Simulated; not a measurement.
# SiNH (singlet): correlated methods under varied settings at scale of all distances = 2.037

What do other methods and options give for SiNH (singlet) at this geometry, and how long do they take?

Computed with an electronic-structure code, Gaussian basis. Level: the settings change from run to run.

17 further runs of the same task are left out: 3 for a known fault of the program, 13 that didn't finish, 1 set aside as unsound or not needed.

**1. The geometry**

The geometry derives from a PBE0/def2-TZVP stationary point (not a proven minimum). All distances are scaled together.

3 atoms, charge 0, spin multiplicity 1.

Atoms are counted from 1 here; the program's logs count them from 0.

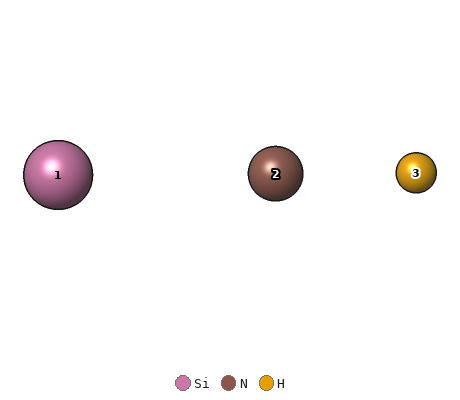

The structure; silicon pink, nitrogen brown, hydrogen amber; atoms are numbered from 1 in the order of the file.

**2. FCI states/STO-3G**

Contents of in.yaml:

```yaml
crystal:
  periodic: [false, false, false]
  atoms:
    - {symbol: Si, position_ang: [0.000000, 0.000000, 2.777714]}
    - {symbol: N, position_ang: [0.000000, 0.000000, -0.370748]}
    - {symbol: H, position_ang: [0.000000, 0.000000, -2.406966]}
basis:
  gaussian: {orbitals: STO-3G}
correlation: {active_space: {window: {electrons: 10, orbitals: 9}, states: [{multiplicity: 1, weights: [1, 1, 1, 1, 1]}], fixed_orbitals: true}}
```

Launch:

```sh
> dft run in.yaml --threads 1 --pin off --events-out ev --progress --plain --max-ram 2393MiB
```

What it wrote:

```text
Functional definition: HF
  name "HF"
  cite "Fock, Z. Phys. 61, 126 (1930) doi:10.1007/BF01340294"
  parent pbe
  exchange = exact_x
  correlation = 0
218 factors; integrals over basis functions are off by at most 2.7e-8 eV
mean field evaluation 1: about -9203.9907 eV, gradient 3.9e1 eV
mean field evaluation 2: about -9203.9947 eV, gradient 3.9e1 eV
mean field evaluation 4: about -9209.2458 eV, gradient 2.5e1 eV
mean field evaluation 8: about -9214.0653 eV, gradient 2.4e1 eV
mean field evaluation 16: about -9232.5702 eV, gradient 8.7e-2 eV
mean field evaluation 32: about -9232.6590 eV, gradient 5.8e-3 eV
mean field evaluation 64: about -9232.5079 eV, gradient 6.0e-1 eV
mean field evaluation 96: about -9232.6581 eV, gradient 5.5e-2 eV
mean field evaluation 128: about -9232.5663 eV, gradient 1.4e-5 eV
mean field evaluation 160: about -9225.2644 eV, gradient 1.3e0 eV
mean field evaluation 192: about -9214.1087 eV, gradient 2.4e1 eV
mean field -9232.65897846 eV, -339.2939593374 hartree, gradient 1.9e-6 eV, S^2 0.000000; 16 other end points of the search recorded, 0 dependent functions left out
reference -9232.65897846 eV, -339.2939593374 hartree; 11, 11 occupied and 4, 4 virtual orbitals, 218 factors
state -9243.09330849 eV, -339.6774138932 hartree
state -9243.09329957 eV, -339.6774135657 hartree
state -9243.04184476 eV, -339.6755226360 hartree
state -9239.41039441 eV, -339.5420692973 hartree
state -9239.35324814 eV, -339.5399692105 hartree
Total energy: -9241.59841907 eV, -339.6224777205 hartree
```

Wall time 6 s (1 thread of Intel Xeon at 2.50GHz, shared host).

**3. BCCD(T) on UHF/6-31G**

Contents of in.yaml:

```yaml
crystal:
  periodic: [false, false, false]
  atoms:
    - {symbol: Si, position_ang: [0.000000, 0.000000, 2.777714]}
    - {symbol: N, position_ang: [0.000000, 0.000000, -0.370748]}
    - {symbol: H, position_ang: [0.000000, 0.000000, -2.406966]}
basis:
  gaussian: {orbitals: 6-31G}
magnetization: {spin_polarized: true, initial_magnetization: 0}
correlation: {method: bccd_t, electrons: outside_noble_gas, diis_vectors: 4}
scf: {lower_state_search: full}
output: {forces: true}
```

Same command.

What it wrote, cut to the lines that bear on the results:

```text
Functional definition: HF
  name "HF"
  cite "Fock, Z. Phys. 61, 126 (1930) doi:10.1007/BF01340294"
  parent pbe
[...]
304 factors; integrals over basis functions are off by at most 2.2e-4 eV
[...]
mean field -9352.88164961 eV, -343.7120610122 hartree, gradient 1.0e-6 eV, S^2 2.884509; 36 other end points of the search recorded, 0 dependent functions left out
determinant -9352.88164961 eV, -343.7120610122 hartree, with singles and doubles -9354.65607780 eV, -343.7772700454 hartree
determinant -9352.81045209 eV, -343.7094445517 hartree, with singles and doubles -9354.61498618 eV, -343.7757599565 hartree
determinant -9351.12761607 eV, -343.6476014688 hartree, with singles and doubles -9354.12084096 eV, -343.7576004545 hartree
determinant -9350.78453258 eV, -343.6349933829 hartree, with singles and doubles -9353.93090408 eV, -343.7506204030 hartree
[...]
determinant -9349.72187223 eV, -343.5959413354 hartree, with no singles and doubles
6 core orbitals not correlated: weight in the atoms' cores, before any rotation towards them, 1.000 or more for the frozen orbitals, at most 0.000 for the correlated occupied ones
reference -9352.88164961 eV, -343.7120610122 hartree; 5, 5 occupied and 13, 13 virtual orbitals, 304 factors
second order -1.21917265 eV of doubles, -0.00000000 eV of singles
cycle   1  -1.90752199 eV  change   -4.2e-2 eV  update   3.4e-2
[...]
cycle   9  -1.85448003 eV  change    3.7e-8 eV  update   4.0e-8
perturbative correction -0.05881476 eV, -0.0021614024 hartree
[...]
Total energy: -9354.79494440 eV, -343.7823732989 hartree
Atom 0 at     0.000000     0.000000     2.777714 Å, force    -0.000000     0.000000    -0.117009 eV/Å
Atom 1 at     0.000000     0.000000    -0.370748 Å, force     0.000000    -0.000000    -1.031858 eV/Å
Atom 2 at     0.000000     0.000000    -2.406966 Å, force    -0.000000     0.000000     1.148867 eV/Å
Dipole moment:     0.000000     0.000000    -0.116434 e Å
```

Run time: 29 s. Hardware: 1 thread of Intel Xeon at 2.50GHz, shared host.

From the report: ⟨S²⟩ of the determinant 2.885 (pure singlet: 0.00); correlation -1.9133 eV; largest double amplitude 0.20. The determinant is far from a pure spin state, so its energy mixes those of several spin states (harmless only where they are near-degenerate, as at dissociation).

**4. BCCD/def2-SVPD**

Contents of in.yaml:

```yaml
crystal:
  periodic: [false, false, false]
  atoms:
    - {symbol: Si, position_ang: [0.000000, 0.000000, 2.777714]}
    - {symbol: N, position_ang: [0.000000, 0.000000, -0.370748]}
    - {symbol: H, position_ang: [0.000000, 0.000000, -2.406966]}
basis:
  gaussian: {orbitals: def2-SVPD, fitting: {mean_field: def2-universal-jkfit}}
magnetization: {spin_polarized: false}
hamiltonian: {xc: {name: PBE0}, pseudopotentials: {relativity: none}}
correlation: {method: bccd, electrons: all, diis_vectors: 1}
accuracy: high
```

Launched as before.

What it wrote, cut to the lines that bear on the results:

```text
Functional definition: PBE0
  name "PBE0"
  cite "Adamo & Barone, J. Chem. Phys. 110, 6158 (1999) doi:10.1063/1.478522"
  cite "Perdew, Burke & Ernzerhof, Phys. Rev. Lett. 77, 3865 (1996) doi:10.1103/PhysRevLett.77.3865"
  parent pbe
[...]
223 factors; integrals over basis functions are off by at most 5.7e-1 eV
[...]
mean field -9361.12512369 eV, -344.0150030970 hartree, gradient 4.1e-8 eV, S^2 0.000000; 6 other end points of the search recorded, 0 dependent functions left out; unrestricted orbitals would lower it
[...]
unrestricted determinant -9347.69705201 eV, -343.5215305646 hartree, S^2 2.8541
reference -9340.11182909 eV, -343.2427787640 hartree; 11, 11 occupied and 41, 41 virtual orbitals, 223 factors
second order -10.99410766 eV of doubles, -0.94033875 eV of singles
cycle   1  -8.61217978 eV  change    3.6e-1 eV  update   2.4e-1
[...]
cycle 126  -14.21988882 eV  change   1.2e-10 eV  update  2.1e-10
WARN: the results are in doubt because among natural orbitals full CI differs from the method by +3.189 eV
Total energy: -9354.33171791 eV, -343.7653500396 hartree
In doubt: among natural orbitals full CI differs from the method by +3.189 eV
```

Wall time 21 s (1 thread of Intel Xeon at 2.50GHz, shared host).

From the report: correlation -14.2199 eV; largest double amplitude 0.75. Mind the lines of doubt at the end of the log.

**5. CASSCF(4,3)/6-31G***

Contents of in.yaml:

```yaml
crystal:
  periodic: [false, false, false]
  atoms:
    - {symbol: Si, position_ang: [0.000000, 0.000000, 2.777714]}
    - {symbol: N, position_ang: [0.000000, 0.000000, -0.370748]}
    - {symbol: H, position_ang: [0.000000, 0.000000, -2.406966]}
basis:
  gaussian: {orbitals: "6-31G*"}
correlation: {active_space: {window: {electrons: 4, orbitals: 3}}}
output: {forces: true}
```

Same command.

What it wrote, cut to the lines that bear on the results:

```text
Functional definition: HF
  name "HF"
  cite "Fock, Z. Phys. 61, 126 (1930) doi:10.1007/BF01340294"
  parent pbe
[...]
336 factors; integrals over basis functions are off by at most 2.7e-4 eV
[...]
mean field -9345.62841108 eV, -343.4455094127 hartree, gradient 2.1e-6 eV, S^2 0.000000; 16 other end points of the search recorded, 0 dependent functions left out
reference -9345.62841108 eV, -343.4455094127 hartree; 11, 11 occupied and 25, 25 virtual orbitals, 336 factors
state -9348.15497825 eV, -343.5383590436 hartree
[...]
Total energy: -9348.15497825 eV, -343.5383590436 hartree
Atom 0 at     0.000000     0.000000     2.777714 Å, force     0.000000     0.000000    -0.245332 eV/Å
Atom 1 at     0.000000     0.000000    -0.370748 Å, force     0.000000    -0.000000    -1.455093 eV/Å
Atom 2 at     0.000000     0.000000    -2.406966 Å, force    -0.000000     0.000000     1.700425 eV/Å
Dipole moment:    -0.000000     0.000000    -0.057135 e Å
```

Run time: 7.5 s. Hardware: 1 thread of Intel Xeon at 2.50GHz, shared host.

From the report: 9 determinants; active occupations 2.00, 1.62, 0.38.

**6. NEVPT2(2,5)/6-31G**

Changes to in.yaml since step 5:

```diff
@@ -7,4 +7,5 @@
 basis:
-  gaussian: {orbitals: "6-31G*"}
-correlation: {active_space: {window: {electrons: 4, orbitals: 3}}}
+  gaussian: {orbitals: 6-31G}
+correlation: {method: sc_nevpt2, electrons: all, active_space: {window: {electrons: 2, orbitals: 5}, states: [{multiplicity: 1, weights: [1, 1]}]}}
+accuracy: high
 output: {forces: true}
```

Launched as before.

What it wrote, cut to the lines that bear on the results:

```text
Functional definition: HF
  name "HF"
  cite "Fock, Z. Phys. 61, 126 (1930) doi:10.1007/BF01340294"
  parent pbe
[...]
498 factors; integrals over basis functions are off by at most 5.2e-9 eV
[...]
mean field -9345.56781787 eV, -343.4432826533 hartree, gradient 2.5e-8 eV, S^2 0.000000; 17 other end points of the search recorded, 0 dependent functions left out; unrestricted orbitals would lower it
reference -9345.56781787 eV, -343.4432826533 hartree; 11, 11 occupied and 13, 13 virtual orbitals, 498 factors
state -9346.58938463 eV, -343.4808245392 hartree
state -9346.47802387 eV, -343.4767321070 hartree
state -9346.58938463 eV, -343.4808245392 hartree; corrected -9350.06119180 eV, -343.6084110994 hartree
state -9346.47802387 eV, -343.4767321070 hartree; corrected -9349.90479103 eV, -343.6026634772 hartree
state -9346.09906540 eV, -343.4628056398 hartree
state -9346.08181400 eV, -343.4621716628 hartree
state -9346.09906540 eV, -343.4628056398 hartree; corrected -9349.52120276 eV, -343.5885668682 hartree
state -9346.08181400 eV, -343.4621716628 hartree; corrected -9349.48819099 eV, -343.5873537083 hartree
state -9346.58938463 eV, -343.4808245392 hartree; corrected -9350.06119180 eV, -343.6084110994 hartree
state -9346.47802387 eV, -343.4767321070 hartree; corrected -9349.90479103 eV, -343.6026634772 hartree
the orbitals are reached from a further start. From the first start the search ends at -9346.09043969 eV, -343.4624886510 hartree
WARN: 2 active orbitals are nearly empty or full. The corrections depend on them more than the energy does, and are more stable in an active space without them
[...]
Total energy: -9349.98299141 eV, -343.6055372883 hartree
Atom 0 at     0.000000     0.000000     2.777714 Å, force     0.000000    -0.000000    -2.077567 eV/Å
Atom 1 at     0.000000     0.000000    -0.370748 Å, force    -0.000000    -0.000000    -1.084170 eV/Å
Atom 2 at     0.000000     0.000000    -2.406966 Å, force     0.000000     0.000000     3.161737 eV/Å
Dipole moment:    -0.000000    -0.000000     1.567880 e Å
```

Wall time 16 s (1 thread of Intel Xeon at 2.50GHz, shared host).

From the report: 17 determinants; active occupations (of the averaged states) 1.02, 0.50, 0.48, 0.00, 0.00. The report marks this result as in doubt.

**7. The runs in one table**

Where basis and cores are those of an earlier FCI/6-31G run (-9354.8493 eV), and the state is the same kind, the miss against it is given. † marks a result that the program doubts.

| level | correlated | functions | energy (eV) | from FCI (meV) | time |
| --- | --- | --- | --- | --- | --- |
| FCI states/STO-3G (several states) | outside noble gas | 15 | -9241.5984 |  | 6 s |
| BCCD(T) on UHF/6-31G | outside noble gas | 24 | -9354.7949 | 54.4 | 29 s |
| BCCD/def2-SVPD (on PBE0 orbitals) † | all | 52 | -9354.3317 |  | 21 s |
| CASSCF(4,3)/6-31G* |  | 36 | -9348.1550 |  | 7.5 s |
| NEVPT2(2,5)/6-31G (mean of several states) † | all | 24 | -9349.9830 |  | 16 s |

**8. What came out**

| quantity | value |
| --- | --- |
| runs | 5 |
| quickest | FCI states/STO-3G (several states), 6 s |
| slowest | BCCD(T) on UHF/6-31G, 29 s |

Total energies in different bases, with other cores or another treatment of relativity can't be set against each other. BCCD(T) on UHF/6-31G took 5 times as long as FCI states/STO-3G (several states); the jobs differ in more than the method.
